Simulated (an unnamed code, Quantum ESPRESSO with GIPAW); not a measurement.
# Shieldings and field gradients in BeF2

The task is to compute the NMR parameters of BeF2 site by site.

Main program and level: Quantum ESPRESSO with GIPAW 8.0dev (patched build); DFT, PBEsol, plane-wave PAW (pslibrary 1.0.0 recipes), scalar-relativistic, GIPAW; a patched development version of the program.

**1. The structure**

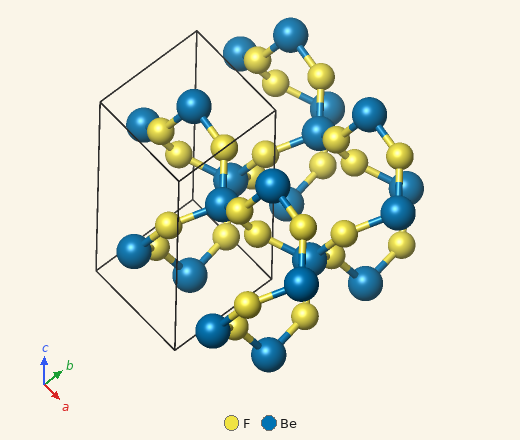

Start, viewed slightly off an axis; fluorine yellow, beryllium blue. 2×2×1 cells are drawn. Some periodic images of atoms are drawn too.

Coordinates:

```cif
data_structure
_symmetry_space_group_name_H-M 'P3_121'
_symmetry_Int_Tables_number 152
_cell_length_a 4.6880
_cell_length_b 4.6880
_cell_length_c 5.1850
_cell_angle_alpha 90.000
_cell_angle_beta 90.000
_cell_angle_gamma 120.000
_cell_volume 98.69
loop_
_atom_site_label
_atom_site_type_symbol
_atom_site_symmetry_multiplicity
_atom_site_Wyckoff_symbol
_atom_site_fract_x
_atom_site_fract_y
_atom_site_fract_z
_atom_site_occupancy
F1 F 6 c 0.58709 0.86181 0.11453 1
Be1 Be 3 a 0.53485 0.53485 0.00000 1
```

The cell is an entry of the Crystallography Open Database; it need not be the form that is stable at ambient conditions.

This structure had its atoms relaxed beforehand (DFT, PBEsol, plane-wave PAW (pslibrary 1.0.0 recipes), Quantum ESPRESSO with GIPAW), starting from the database entry, since shieldings follow bond lengths closely.

**2. Ground state**

The shielding is a linear response of the occupied states, which this run provides. It is converged far beyond what an energy needs, since the response uses the wavefunctions themselves. No empty states are asked for: the response is solved without them. The mesh has a spacing of 0.41 Å⁻¹ at most. The PAW files were made with ld1.x from the pslibrary 1.0.0 recipes, with GIPAW reconstruction switched on (the recipe of F slightly mended, as the packaged one fails to give a sound file).

run_scf.py

```python
from ase import Atoms
from ase.calculators.espresso import Espresso, EspressoProfile

atoms = Atoms(
    ['F', 'F', 'F', 'F', 'F', 'F', 'Be', 'Be', 'Be'],
    cell=[
        [4.68800000, 0.00000000, 0.00000000],
        [-2.34400000, 4.05992709, 0.00000000],
        [0.00000000, 0.00000000, 5.18500000],
    ],
    scaled_positions=[
        [0.58708681, 0.86181072, 0.11452839],
        [0.13818928, 0.72527609, 0.44786173],
        [0.27472391, 0.41291319, 0.78119506],
        [0.86181072, 0.58708681, 0.88547161],
        [0.72527609, 0.13818928, 0.55213827],
        [0.41291319, 0.27472391, 0.21880494],
        [0.53484627, 0.53484627, 0.00000000],
        [-0.00000000, 0.46515373, 0.66666667],
        [0.46515373, -0.00000000, 0.33333333],
    ],
    pbc=True,
)
atoms.calc = Espresso(
    profile=EspressoProfile(command='mpirun -np 4 pw.x -nk 4', pseudo_dir='./'),
    pseudopotentials={
        'F': 'F.pbesol-n-kjpaw_psl.1.0.0-gipaw.UPF',
        'Be': 'Be.pbesol-n-kjpaw_psl.1.0.0-gipaw.UPF',
    },
    input_data={
        'control': {'calculation': 'scf', 'prefix': 'x', 'outdir': './tmp/'},
        'system': {'ecutwfc': 55, 'ecutrho': 330, 'nbnd': 24},
        'electrons': {'conv_thr': 1.0e-10, 'mixing_beta': 0.7, 'electron_maxstep': 100},
    },
    kpts=(4, 4, 3),
    koffset=(0, 0, 0),
)
print('energy', atoms.get_potential_energy(), 'eV')
```

ASE writes espresso.pwi from it and starts pw.x, whose log goes to espresso.pwo.

espresso.pwi

```
&CONTROL
   calculation      = 'scf'
   outdir           = './tmp/'
   prefix           = 'x'
   pseudo_dir       = './'
/
&SYSTEM
   nbnd             = 24
   ecutwfc          = 55
   ecutrho          = 330
   ntyp             = 2
   nat              = 9
   ibrav            = 0
/
&ELECTRONS
   electron_maxstep = 100
   conv_thr         = 1e-10
   mixing_beta      = 0.7
/
&IONS
/
&CELL
/
&FCP
/
&RISM
/
ATOMIC_SPECIES
F 18.998403163 F.pbesol-n-kjpaw_psl.1.0.0-gipaw.UPF
Be 9.0121831 Be.pbesol-n-kjpaw_psl.1.0.0-gipaw.UPF

K_POINTS automatic
4 4 3  0 0 0

CELL_PARAMETERS angstrom
4.68800000000000 0.00000000000000 0.00000000000000
-2.34400000000000 4.05992709000000 0.00000000000000
0.00000000000000 0.00000000000000 5.18500000000000

ATOMIC_POSITIONS angstrom
F 0.7321786376 3.4988886886 0.5938297021  
F -1.0522158103 2.9445680455 2.3221630700  
F 0.3200371727 1.6763974459 4.0504963861  
F 2.6640371727 2.3835296441 4.5911702978  
F 3.0761786376 0.5610384014 2.8628369299  
F 1.2917841897 1.1153590445 1.1345036139  
Be 1.2536796569 2.1714368606 0.0000000000  
Be -1.0903203431 1.8884902294 3.4566666839  
Be 2.1806406862 0.0000000000 1.7283333160
```

The run is started by

```bash
> python run_scf.py
```

The log of the run:

```text
Warning: card &CELL ignored
Warning: card &FCP ignored
Warning: card &RISM ignored

     using ibrav=0 with symmetry is DISCOURAGED, use correct ibrav instead

     bravais-lattice index     =            0
     lattice parameter (alat)  =       8.8590  a.u.
     unit-cell volume          =     665.9647 (a.u.)^3
     number of atoms/cell      =            9
     number of atomic types    =            2
     number of electrons       =        48.00
     number of Kohn-Sham states=           24
     kinetic-energy cutoff     =      55.0000  Ry
     charge density cutoff     =     330.0000  Ry
     scf convergence threshold =      1.0E-10
     mixing beta               =       0.7000
     number of iterations used =            8  plain     mixing
     Exchange-correlation= SLA-PW-PSX-PSC
                           (   1   4  10   8   0   0   0)
[...]
F                 7.00    18.99840     F ( 1.00)
     Be                2.00     9.01218     Be( 1.00)

      6 Sym. Ops. (no inversion) found ( 4 have fractional translation)
[...]
number of k points=     9
[...]
Dense  grid:    67437 G-vectors     FFT dimensions: (  54,  54,  60)

     Smooth grid:    36611 G-vectors     FFT dimensions: (  45,  45,  48)

     Check: negative core charge=   -0.000002

     Initial potential from superposition of free atoms

     starting charge      47.9995, renormalised to      48.0000
     Starting wfcs are   36 randomized atomic wfcs

     Self-consistent Calculation

     iteration #  1     ecut=    55.00 Ry     beta= 0.70
     Davidson diagonalization with overlap
     ethr =  1.00E-02,  avg # of iterations =  2.0

     total energy              =    -373.29150700 Ry
     estimated scf accuracy    <       0.76686874 Ry

     iteration #  2     ecut=    55.00 Ry     beta= 0.70
     Davidson diagonalization with overlap
     ethr =  1.60E-03,  avg # of iterations =  5.0

     total energy              =    -373.61825645 Ry
     estimated scf accuracy    <       0.45485272 Ry

     iteration #  3     ecut=    55.00 Ry     beta= 0.70
     Davidson diagonalization with overlap
     ethr =  9.48E-04,  avg # of iterations =  2.0

     total energy              =    -373.67725174 Ry
     estimated scf accuracy    <       0.02259987 Ry

[...]
total energy              =    -373.70155731 Ry
[...]
iteration # 15     ecut=    55.00 Ry     beta= 0.70
     Davidson diagonalization with overlap
     ethr =  7.46E-12,  avg # of iterations =  4.0

     total energy              =    -373.70155731 Ry
     estimated scf accuracy    <          6.4E-10 Ry

     iteration # 16     ecut=    55.00 Ry     beta= 0.70
     Davidson diagonalization with overlap
     ethr =  1.34E-12,  avg # of iterations =  4.9

     End of self-consistent calculation
     [one-electron energies left out]

!    total energy              =    -373.70155731 Ry
     total all-electron energy =     -1284.474944 Ry
     estimated scf accuracy    <          1.5E-12 Ry

     The total energy is the sum of the following terms:
     one-electron contribution =    -172.14243172 Ry
     hartree contribution      =     112.64500427 Ry
     xc contribution           =     -61.94444387 Ry
     ewald contribution        =    -175.91759186 Ry
     one-center paw contrib.   =     -76.34209412 Ry

     convergence has been achieved in  16 iterations
[...]
JOB DONE.
```

Elapsed: 14 s, on 4 MPI ranks of Arm Neoverse V2, shared host; peak memory 0.42 GiB.

It converged in 16 cycles to an estimated accuracy of 2e-12 Ry, on 9 irreducible k-points.

**3. Magnetic response**

A uniform field breaks periodicity, so gipaw.x applies it as a wave of small q and takes the limit. It solves for the first-order states, builds the induced current and gets the field at each nucleus by Biot–Savart; the PAW spheres add what the smooth waves miss near the nuclei. pawproj makes the reconstruction use the PAW data sets' own projectors.

nmr.in

```
&inputgipaw
  job = 'nmr'
  prefix = 'x'
  tmp_dir = './tmp/'
  restart_mode = 'from_scratch'
  verbosity = 'low'
  q_gipaw = 0.01
  spline_ps = .true.
  conv_threshold = 1.0d-11
  use_nmr_macroscopic_shape = .false.
  pawproj(1) = .true.
  pawproj(2) = .true.
/
```

The run is started by

```bash
> mpirun -np 4 gipaw.x -in nmr.in > nmr.out
```

The log of the run:

```text
[banner, memory and clock lines left out]
[a note of our patched build left out]

     Parallelizing q-star over 1 images

     IMPORTANT: XC functional enforced from input :
     Exchange-correlation= PBESOL
                           (   1   4  10   8   0   0   0)
     Any further DFT definition will be discarded
     Please, verify this is what you really want

     Check: negative core charge=   -0.000002
[...]
WARNING: some symmetry operations do not permute x, y and z, so the susceptibility and the shape term are
     wrong: all shieldings move alike (in wurtzite BN nosym gave 13 and 6 ppm more at 3 and 6 points an axis).
     Run pw.x with nosym, and raise the mesh until the susceptibility stays

     alpha_pv=     41.9527 eV

     spline_ps is .false., expect some extrapolation errors

     q-space interpolation up to    66.00 Rydberg

     GIPAW job: nmr
     NMR macroscopic correction: no
[...]
Computing the magnetic susceptibility     isolve=0    ethr=  0.1000E-10
     Starting from scratch
     k-point #    1 of     9      pool #  1    cpu time:       0.4
[...]
End of magnetic susceptibility calculation

     f-sum rule (1st term):
           -39.9024         -0.0000          0.0000
            -0.0000        -39.9024          0.0000
             0.0000         -0.0000        -39.9065

     f-sum rule (2nd term):
            -2.2033          0.0000          0.0000
             0.0000         -2.2033          0.0000
             0.0000          0.0000         -2.1992

     f-sum rule (should be   -42.0900):
           -42.1057         -0.0000          0.0000
            -0.0000        -42.1057          0.0000
             0.0000         -0.0000        -42.1057

[... susceptibilities left out ...]
     Contributions to the NMR chemical shifts: -------------------------------

     Macroscopic shape contribution in ppm:                    0.00
             0.0000          0.0000          0.0000
             0.0000          0.0000          0.0000
             0.0000          0.0000          0.0000

     Core contribution in ppm:

     Atom  1  F   pos: (  0.156181  0.746350  0.126670)  core sigma:         305.83
     Atom  2  F   pos: ( -0.224449  0.628108  0.495342)  core sigma:         305.83
     Atom  3  F   pos: (  0.068267  0.357593  0.864014)  core sigma:         305.83
     Atom  4  F   pos: (  0.568267  0.508432  0.979345)  core sigma:         305.83
     Atom  5  F   pos: (  0.656181  0.119675  0.610673)  core sigma:         305.83
     Atom  6  F   pos: (  0.275551  0.237918  0.242002)  core sigma:         305.83
     Atom  7  Be  pos: (  0.267423  0.463190  0.000000)  core sigma:         129.56
     Atom  8  Be  pos: ( -0.232577  0.402835  0.737344)  core sigma:         129.56
     Atom  9  Be  pos: (  0.465154  0.000000  0.368672)  core sigma:         129.56

     Bare contribution in ppm:

     Atom  1  F   pos: (  0.156181  0.746350  0.126670)  bare sigma:         101.50
[...]
Atom  2  F   pos: ( -0.224449  0.628108  0.495342)  bare sigma:         101.50
[...]
Atom  3  F   pos: (  0.068267  0.357593  0.864014)  bare sigma:         101.50
[...]
Atom  4  F   pos: (  0.568267  0.508432  0.979345)  bare sigma:         101.50
[...]
Atom  5  F   pos: (  0.656181  0.119675  0.610673)  bare sigma:         101.50
[...]
Atom  6  F   pos: (  0.275551  0.237918  0.242002)  bare sigma:         101.50
[...]
Atom  7  Be  pos: (  0.267423  0.463190  0.000000)  bare sigma:         -20.43
[...]
Atom  8  Be  pos: ( -0.232577  0.402835  0.737344)  bare sigma:         -20.43
[...]
Atom  9  Be  pos: (  0.465154  0.000000  0.368672)  bare sigma:         -20.43
[...]
Diamagnetic contribution in ppm:

     Atom  1  F   pos: (  0.156181  0.746350  0.126670)  dia sigma:          43.83
[...]
Atom  2  F   pos: ( -0.224449  0.628108  0.495342)  dia sigma:          43.83
[...]
Atom  3  F   pos: (  0.068267  0.357593  0.864014)  dia sigma:          43.83
[...]
Atom  4  F   pos: (  0.568267  0.508432  0.979345)  dia sigma:          43.83
[...]
Atom  5  F   pos: (  0.656181  0.119675  0.610673)  dia sigma:          43.83
[...]
Atom  6  F   pos: (  0.275551  0.237918  0.242002)  dia sigma:          43.83
[...]
Atom  7  Be  pos: (  0.267423  0.463190  0.000000)  dia sigma:           0.85
[...]
Atom  8  Be  pos: ( -0.232577  0.402835  0.737344)  dia sigma:           0.85
[...]
Atom  9  Be  pos: (  0.465154  0.000000  0.368672)  dia sigma:           0.85
[...]
Paramagnetic contribution in ppm:

     Atom  1  F   pos: (  0.156181  0.746350  0.126670)  para sigma:         190.58
[...]
Atom  2  F   pos: ( -0.224449  0.628108  0.495342)  para sigma:         190.58
[...]
Atom  3  F   pos: (  0.068267  0.357593  0.864014)  para sigma:         190.58
[...]
Atom  4  F   pos: (  0.568267  0.508432  0.979345)  para sigma:         190.58
[...]
Atom  5  F   pos: (  0.656181  0.119675  0.610673)  para sigma:         190.58
[...]
Atom  6  F   pos: (  0.275551  0.237918  0.242002)  para sigma:         190.58
[...]
Atom  7  Be  pos: (  0.267423  0.463190  0.000000)  para sigma:          -8.12
[...]
Atom  8  Be  pos: ( -0.232577  0.402835  0.737344)  para sigma:          -8.12
[...]
Atom  9  Be  pos: (  0.465154  0.000000  0.368672)  para sigma:          -8.12
[...]
Paramagnetic US occ-occ contribution in ppm:

     Atom  1  F   pos: (  0.156181  0.746350  0.126670)  para_oo sigma:          -1.78
[...]
Atom  2  F   pos: ( -0.224449  0.628108  0.495342)  para_oo sigma:          -1.78
[...]
Atom  3  F   pos: (  0.068267  0.357593  0.864014)  para_oo sigma:          -1.78
[...]
Atom  4  F   pos: (  0.568267  0.508432  0.979345)  para_oo sigma:          -1.78
[...]
Atom  5  F   pos: (  0.656181  0.119675  0.610673)  para_oo sigma:          -1.78
[...]
Atom  6  F   pos: (  0.275551  0.237918  0.242002)  para_oo sigma:          -1.78
[...]
Atom  7  Be  pos: (  0.267423  0.463190  0.000000)  para_oo sigma:          -0.10
[...]
Atom  8  Be  pos: ( -0.232577  0.402835  0.737344)  para_oo sigma:          -0.10
[...]
Atom  9  Be  pos: (  0.465154  0.000000  0.368672)  para_oo sigma:          -0.10
[...]
Paramagnetic US L_R Q_R contribution in ppm:

     Atom  1  F   pos: (  0.156181  0.746350  0.126670)  para_lq sigma:        -290.05
[...]
Atom  2  F   pos: ( -0.224449  0.628108  0.495342)  para_lq sigma:        -290.05
[...]
Atom  3  F   pos: (  0.068267  0.357593  0.864014)  para_lq sigma:        -290.05
[...]
Atom  4  F   pos: (  0.568267  0.508432  0.979345)  para_lq sigma:        -290.05
[...]
Atom  5  F   pos: (  0.656181  0.119675  0.610673)  para_lq sigma:        -290.05
[...]
Atom  6  F   pos: (  0.275551  0.237918  0.242002)  para_lq sigma:        -290.05
[...]
Atom  7  Be  pos: (  0.267423  0.463190  0.000000)  para_lq sigma:          -3.41
[...]
Atom  8  Be  pos: ( -0.232577  0.402835  0.737344)  para_lq sigma:          -3.41
[...]
Atom  9  Be  pos: (  0.465154  0.000000  0.368672)  para_lq sigma:          -3.41
[...]
Total NMR chemical shifts in ppm: ---------------------------------------
     (adopting the Simpson convention for anisotropy and asymmetry)-----------

     Atom  1  F   pos: (  0.156181  0.746350  0.126670)  Total sigma:         349.92
           343.5987        -12.5199        -13.0007
           -12.2494        356.2673         15.0197
           -12.0941         15.7846        349.8851

     F       1    anisotropy:     41.84    eta:    0.1560
[...]
Atom  2  F   pos: ( -0.224449  0.628108  0.495342)  Total sigma:         349.92
[... its tensor is left out ...]
     Atom  3  F   pos: (  0.068267  0.357593  0.864014)  Total sigma:         349.92
[... its tensor is left out ...]
     Atom  4  F   pos: (  0.568267  0.508432  0.979345)  Total sigma:         349.92
[... its tensor is left out ...]
     Atom  5  F   pos: (  0.656181  0.119675  0.610673)  Total sigma:         349.92
[... its tensor is left out ...]
     Atom  6  F   pos: (  0.275551  0.237918  0.242002)  Total sigma:         349.92
[... its tensor is left out ...]
     Atom  7  Be  pos: (  0.267423  0.463190  0.000000)  Total sigma:          98.35
            98.6369         -0.7432         -0.0924
            -0.7432         97.7787          0.0533
            -0.6980          0.4030         98.6322

     Be      7    anisotropy:      1.51    eta:    0.9893
[...]
Atom  8  Be  pos: ( -0.232577  0.402835  0.737344)  Total sigma:          98.35
[... its tensor is left out ...]
     Atom  9  Be  pos: (  0.465154  0.000000  0.368672)  Total sigma:          98.35
[... its tensor is left out ...]
```

The job ended after 1.9 min (4 MPI ranks; peak memory 0.37 GiB; 7.5 min of CPU time).

[end of part 1 of 2]

[Banner, clock, file and message-heading lines were taken out of the pw.x and gipaw.x logs.]

[Logs are printed without paths, hosts, clocks, repeated set-up lines and the standing remarks that a program may print on its own settings, such as how far it seeks lower states.]

[Hosts, paths, dates, database ids (printed as entryN), source tags and the programs' standing remarks are cut or masked in the printed files.]

[Where no reference line passes its bar on scatter, no shift is given, so a measured shift of this compound may stand uncompared.]
